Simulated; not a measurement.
# Bands by layer and vacuum level of bilayer ZrBrN

Aim: the bands that angle-resolved photoemission would see on bilayer ZrBrN, and the vacuum level.

Calculated with an electronic-structure code; DFT, LDA, plane-wave PAW, default files, scalar-relativistic.

### 1. Set-up

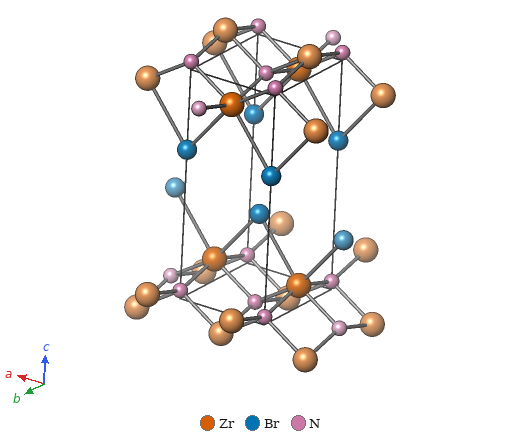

The cell as given, from a free direction (zirconium orange, bromine blue, nitrogen pink). Some periodic images of atoms are drawn too.

### 2. The crystal that the slab is cut from

The crystal itself, as given and without relaxation, is the reference for what the surface changes.

File input.yaml:

```yaml
crystal:
  lattice:
    - [3.581, 0.0, 0.0]
    - [0.0, 4.116, 0.0]
    - [0.0, 0.0, 8.701]
  atoms:
    - { symbol: Zr, position: [0.5, 0.0, 0.905] }
    - { symbol: Zr, position: [0.0, 0.5, 0.095] }
    - { symbol: Br, position: [0.0, 0.0, 0.65] }
    - { symbol: Br, position: [0.5, 0.5, 0.35] }
    - { symbol: "N", position: [0.0, 0.0, 0.035] }
    - { symbol: "N", position: [0.5, 0.5, 0.965] }
kpoints:
  mp_grid: { grid: [8, 8, 4] }
scf:
  occupations: { method: fermi_dirac, width: 0.02 }
  n_extra_bands: 12
hamiltonian:
  xc: lda
  pseudopotentials: { kind: paw }
output:
  forces: true
  stress: true
  efg: { contact_densities: true }
  dos:
    projected: true
    de: 0.05
    e_range: [-30, 12]
    nscf_kmesh: { grid: [12, 10, 6] }
```

Run with:

```bash
$ dft run input.yaml --threads 4 --pin off --max-ram 12288MiB --backend cpu --events-out ev --progress --plain --runs-dir out
```

Numbers of over 12 decimals in the logs are rounded to 6 here.

Output:

```text
scf.n_extra_bands = 12 over 24 filled bands (N_el = 48.0): the run solves 36 bands
Zr: output.efg is read without spin–orbit coupling, which moves field gradients at and beside such atoms by some per cent and up to a factor of two; PAW files take it under magnetization.noncollinear and magnetization.spin_orbit
Engine: dft, x86_64-unknown-linux-gnu
Pseudopotentials: kind: paw
Pseudopotential: Zr, paw, valence charge 12, recommended cutoff 420 eV (normal), Zr.paw
Pseudopotential: Br, paw, valence charge 7, recommended cutoff 420 eV (normal), Br.paw
Pseudopotential: N, paw, valence charge 5, recommended cutoff 420 eV (normal), N.paw
Functional definition: SPW92
  exchange = slater_x
  correlation = pw_c
Crystal: 6 atoms, lattice volume = 128.247 Å³
Basis set: ecut = 420 eV, 2451 PW (Γ)
Bands: 36, of which v1, the nominal top of the filled ones, is band 24 counted from 1 (23 counted from 0)
Symmetry: 8 space group operations
Space group: Pmmn (ITA 59), of the structure as read, at distance tolerance 5.0e-5 Å
k-points: 75 of 256
Non-local potential: Zr, projectors of the file, l = 0: 3, l = 1: 2, l = 2: 2, l = 3: 2
Non-local potential: Br, projectors of the file, l = 0: 2, l = 1: 2, l = 2: 2
Non-local potential: N, projectors of the file, l = 0: 2, l = 1: 2, l = 2: 1
PAW form: soft (Blöchl's): semilocal exchange-correlation on the pseudo side does not see the compensation charge
PAW frozen core: Zr, regenerated for the run's functional, and the local potential with it (the file was generated under x = pbe(κ = 0.804, μ = 0.219515), c = pbe(β = 0.066725))
PAW frozen core: Br, regenerated for the run's functional, and the local potential with it (the file was generated under x = pbe(κ = 0.804, μ = 0.219515), c = pbe(β = 0.066725))
PAW frozen core: N, regenerated for the run's functional, and the local potential with it (the file was generated under x = pbe(κ = 0.804, μ = 0.219515), c = pbe(β = 0.066725))
PAW one-centre angular grid: Zr, 590 points (default); XC on 64 Gauss nodes
PAW one-centre angular grid: Br, 110 points (default); XC on 64 Gauss nodes
PAW one-centre angular grid: N, 110 points (default); XC on 64 Gauss nodes
Initial density: superposition of atomic densities (neutral atoms: chi_scale 0, normalization atom), corrected by the library's trained network
Initial wavefunctions: pseudopotential atomic-orbital guess
Functional: x = slater, c = lda
SCF iter   1: F=—  HF=-14300.446046 eV  |F-HF|=—  |Δ(HF+E_count)|=         —  Δρ=8.19e-3  dr2=8.93e-2  ethr=1.77e-3  ⟨swp⟩=6.3  Hψ=11980  notcnv=0  defer=39
preconditioner: auto → Resta (q_TF=auto, 2.316 Å⁻¹)  ε∞=4.3  [insulator: Δε(μ)=1.396 eV  Ē_g=10.274 eV  σ=0.020 eV  W_gap=1.00  n_scr=26 (ndim 8)  ℏωp=18.5 eV  f_vac=0.053  D(μ)=0.00/eV (n_scr^D=0)  ε∞_Penn≈4.3]
SCF iter   2: F=—  HF=-14300.429239 eV  |F-HF|=—  |Δ(HF+E_count)|=   1.68e-2  Δρ=3.76e-3  dr2=1.10e-2  ethr=1.86e-4  ⟨swp⟩=2.0  Hψ=4763  notcnv=0  defer=381
SCF iter   3: F=—  HF=-14300.427454 eV  |F-HF|=—  |Δ(HF+E_count)|=   1.78e-3  Δρ=1.86e-3  dr2=2.82e-3  ethr=2.30e-5  ⟨swp⟩=2.0  Hψ=3816  notcnv=0  defer=381
SCF iter   4: F=—  HF=-14300.427040 eV  |F-HF|=—  |Δ(HF+E_count)|=   4.15e-4  Δρ=4.40e-4  dr2=1.79e-4  ethr=5.86e-6  ⟨swp⟩=2.1  Hψ=2748  notcnv=0  defer=381
SCF iter   5: F=—  HF=-14300.427026 eV  |F-HF|=—  |Δ(HF+E_count)|=   1.31e-5  Δρ=8.16e-5  dr2=1.52e-5  ethr=3.73e-7  ⟨swp⟩=2.8  Hψ=4105  notcnv=0  defer=381
SCF iter   6: F=—  HF=-14300.427029 eV  |F-HF|=—  |Δ(HF+E_count)|=   2.76e-6  Δρ=2.83e-5  dr2=1.53e-6  ethr=3.17e-8  ⟨swp⟩=2.2  Hψ=3062  notcnv=0  defer=381
SCF iter   7: F=-14300.427029 eV  HF=-14300.427029 eV  |F-HF|=1.26e-8  |Δ(HF+E_count)|=   1.57e-7  Δρ=5.35e-6  dr2=5.14e-8  ethr=2.08e-10  ⟨swp⟩=10.0  Hψ=14113  notcnv=0
SCF 1 converged in 7 iterations: F = -14300.427029 eV  dr2 = 5.14e-8
  greatest PAW one-centre occupation: 0.997 electrons in one spin orbital (limit 2), on the Zr atom at site 1 (counted from 0), in its partial waves of l = 0
NSCF: frozen V_eff on 168 k-points
SCF converged after 7 iterations
Free energy (F): -14300.427029 eV
Harris-Foulkes:  -14300.427029 eV  (|F-HF|=1.26e-8)
Internal energy: -14300.427029 eV  (E = F + TS)
E sigma→0 (E₀):  -14300.427029 eV
Fermi energy:    6.647823 eV
--- Per-component energies (eV) ---
  E_band       = -381.940901
  E_kinetic    = 1197.948707
  E_local      = -4440.905379  (includes V_loc(G=0)·N_el)
  E_nonlocal   = 400.301131
  E_hartree    = 1717.505151
  E_xc         = -964.008273
  E_vxc        = -745.127488  (∫ρ·V_xc dr)
  E_paw        = -10254.175052  (= ΣΔE_a)
  E_vpaw       = -229.171584  (= ΣTr[D̂ρ^β])
  E_aug_tail   = 0.000228  (compensation charges beyond the density's cutoff)
  E_ewald      = -1958.407454
  E_core_change = 1.313912  (= ΣΔE_core)
  E_smearing   = -0.000000  (= −TS)
  E_closure    = 0.000000  (closes the sum)
  Σ components = -14300.427029   (vs F -14300.427029, Δ=0.00e0)
--- Forces (eV/Å), atoms counted from 1 ---
  atom   1  Zr     0.00000000     0.00000000    -1.58855696
  atom   2  Zr     0.00000000     0.00000000     1.58855696
  atom   3  Br     0.00000000     0.00000000     1.15732397
  atom   4  Br     0.00000000     0.00000000    -1.15732397
  atom   5  N      0.00000000     0.00000000    -0.27292928
  atom   6  N      0.00000000     0.00000000     0.27292928
  max |Σ_I F_I| component: 0.00e0 eV/Å
--- Stress (GPa, compression-positive) ---
       -2.905529       0.000000       0.000000
        0.000000       0.011781       0.000000
        0.000000       0.000000      -6.003887
  P = ⅓ Tr σ = -2.9659 GPa (-29.659 kbar)
--- PAW observables at the nuclei: V_zz in 10²¹ V/m², potentials from the cell's mean, atoms counted from 1 ---
  atom   1  Zr V_zz =   +11.488786   η = 0.4600   by run symmetry: allowed
            electrostatic potential = -5921.178702 V   contact ρ = 488379.864053 e/Å³
  atom   2  Zr V_zz =   +11.488786   η = 0.4600   by run symmetry: allowed
            electrostatic potential = -5921.178702 V   contact ρ = 488379.864053 e/Å³
  atom   3  Br V_zz =   -12.780851   η = 0.4015   by run symmetry: allowed
            electrostatic potential = -4909.319606 V   contact ρ = 291867.955414 e/Å³
  atom   4  Br V_zz =   -12.780851   η = 0.4015   by run symmetry: allowed
            electrostatic potential = -4909.319606 V   contact ρ = 291867.955414 e/Å³
  atom   5  N  V_zz =    +0.448266   η = 0.2774   by run symmetry: allowed
            electrostatic potential = -514.747290 V   contact ρ = 1391.995006 e/Å³
  atom   6  N  V_zz =    +0.448266   η = 0.2774   by run symmetry: allowed
            electrostatic potential = -514.747290 V   contact ρ = 1391.995006 e/Å³
--- Band table (eV; the first three rows and the last of 75) ---
  k-point 0: bands = [... 20 lower, 5.1061, 5.3189, 5.8905, 5.8915, 7.4152, 9.3991, 9.5404, 9.9120, ... 8 higher]
  k-point 1: bands = [... 20 lower, 5.2206, 5.4057, 5.8119, 5.8504, 7.4153, 9.4000, 9.5405, 9.8405, ... 8 higher]
  k-point 2: bands = [... 20 lower, 5.3263, 5.5761, 5.6483, 5.7987, 7.4153, 9.4129, 9.5348, 9.7768, ... 8 higher]
  k-point 74: bands = [... 20 lower, 4.2526, 4.2526, 4.7839, 4.7839, 9.0512, 9.0512, 9.3786, 9.3786, ... 8 higher]
```

Elapsed: 10 s, on 4 threads of Intel Xeon Platinum 8488C (Sapphire Rapids), shared host; peak memory 0.7 GiB; 35 s of CPU time.

This step gave:

```
free energy                                    : -14300.4270 eV
Fermi energy                                   : 6.648 eV
symmetry operations                            : 8
pressure                                       : -2.966 GPa
gap on the k-mesh                              : 1.524 eV
zero of energy                                 : valence-band maximum
share of occupied states in no projected shell : 0.004 of the occupied states in the window
```

Simulated valence spectra by photon energy, shown to 13 eV, since a deeper line would dwarf them at some energies; the 100 % can be that line's tail at the edge; this run's widths, added to any smearing of the DOS itself: Gaussian 0.45 eV, Lorentzian 0.05 eV plus 0.03 an eV of depth. Intensity against binding energy, zero at the valence-band maximum; values in % of the maximum within 13 eV:

| binding energy (eV) | 21.2 eV | 100 eV | 1486.7 eV | 5950 eV |
| --- | --- | --- | --- | --- |
| -1 | 0.689 | 0.560 | 0.801 | 0.553 |
| 0 | 9.21 | 5.88 | 9.42 | 6.02 |
| 1 | 98.1 | 63.3 | 98.7 | 62.8 |
| 2 | 68.7 | 38.5 | 70.8 | 44.3 |
| 3 | 74.7 | 73.4 | 49.3 | 24.9 |
| 4 | 30.5 | 38.7 | 15.4 | 7.40 |
| 5 | 4.17 | 5.56 | 2.40 | 1.36 |
| 6 | 0.692 | 1.03 | 0.842 | 0.668 |
| 7 | 0.343 | 0.729 | 0.746 | 0.685 |
| 8 | 0.211 | 0.758 | 0.826 | 0.828 |
| 9 | 0.144 | 1.03 | 1.07 | 1.13 |
| 10 | 0.105 | 1.83 | 1.66 | 1.78 |
| 11 | 0.0805 | 5.32 | 3.73 | 3.74 |
| 12 | - | 58.5 | 28.1 | 20.3 |

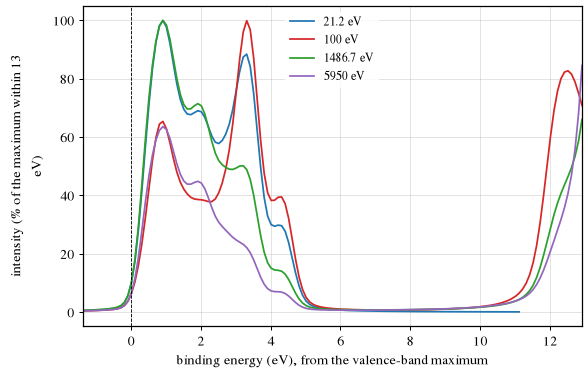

Intensity against binding energy.

The spectra weight each projected shell by its atomic cross section (Dirac–Hartree–Slater) and angular factor, for linear light with the analyser at 10° from the polarisation. Broadening, on top of any smearing of the DOS itself: a Gaussian of 0.45 eV and a Lorentzian of 0.05 eV plus 0.03 times the binding energy (full widths), Fermi edge at 20 K. Curves are cut 10 eV under the photon energy, above any shell that the free atom's threshold puts out of reach, or at the lower edge of the window: 11.2 eV at 21.2 eV, 28.2 eV at 100 eV, 28.2 eV at 1486.7 eV and 28.2 eV at 5950 eV. Dipole terms alone, which is rough above 3 keV; no background, satellites or final-state effects.

Share of each shell in the spectrum's area (%), by photon energy:

| shell | 21.2 eV | 100 eV | 1486.7 eV | 5950 eV |
| --- | --- | --- | --- | --- |
| Zr 4p | 0.0 | 8.7 | 57.5 | 55.9 |
| Zr 4d | 20.0 | 1.0 | 5.3 | 1.2 |
| Br 4s | 0.0 | 10.8 | 11.8 | 23.6 |
| Br 4p | 51.1 | 5.8 | 20.2 | 15.5 |
| N 2s | 0.0 | 27.4 | 4.3 | 2.5 |
| N 2p | 28.8 | 45.6 | 0.3 | 0.0 |

(Continued in part 2 of 4.)

[Logs are printed without paths, hosts, clocks, repeated set-up lines and the standing remarks that a program may print on its own settings, such as how far it seeks lower states.]

[Hosts, paths, dates, database ids (printed as entryN), source tags and the programs' standing remarks are cut or masked in the printed files.]

[Maps of the electrostatic potential energy from the program leave out the sawtooth potential of an applied field or a dipole correction, so their vacuum need not be flat; work functions include it.]
